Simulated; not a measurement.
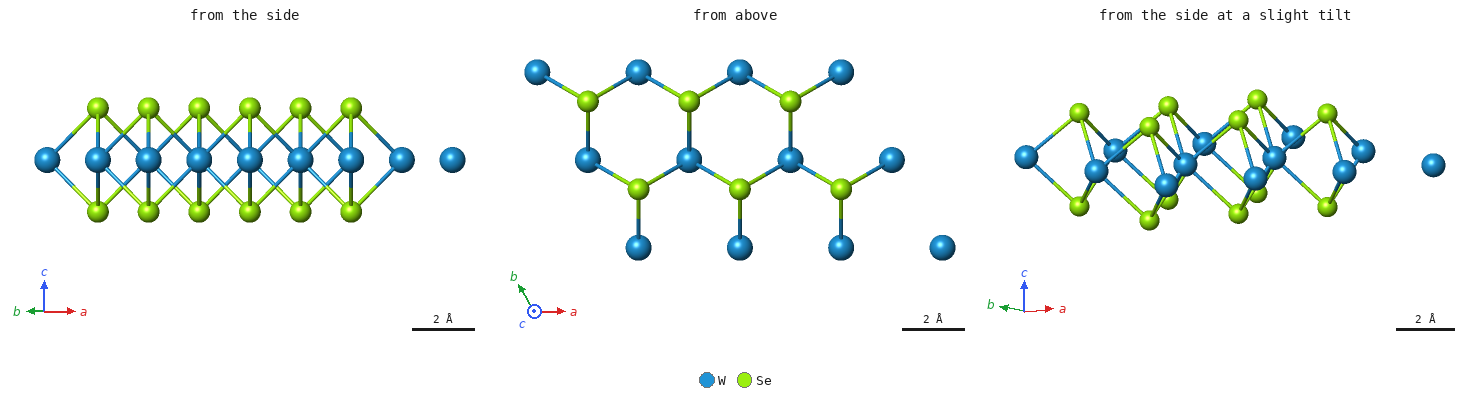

A ball-and-stick picture of a periodic sheet, seen from the side, from above and from the side at a slight tilt. The surface normal points up in side views; the vacuum is left out. 3×2 cells are drawn in the plane, with atoms at the edges repeated.

The cell holds 1 W, 2 Se.

### Which species face the vacuum on either side?

The top face ends in Se, the bottom face in Se. The two faces are alike.

### How thick is it?

About 3.3 Å from the lowest to the highest atom.

### Give the sequence of planes from the top.

Three planes: Se / W / Se.

### Describe the bonded network.

W bonds to six Se in a trigonal prismatic arrangement at about 2.5 Å. The neighbours of Se are three W in a trigonal pyramidal arrangement at about 2.5 Å. Not all metal-metal contacts are counted. The bonds build WSe2 layers parallel to the surface.

The structure comes from a structure listed in the Materials Project. The cell was then strained or its atoms displaced on purpose. It went into a calculation with the program.

Time and hardware: the run behind this (3 atoms in its input, 2 SCF iterations) took 23 s (wall time) on one thread of Intel Xeon Platinum 8259CL (Skylake/Cascade Lake), with a peak memory of 0.49 GiB. The host was shared, and the program was a development build.
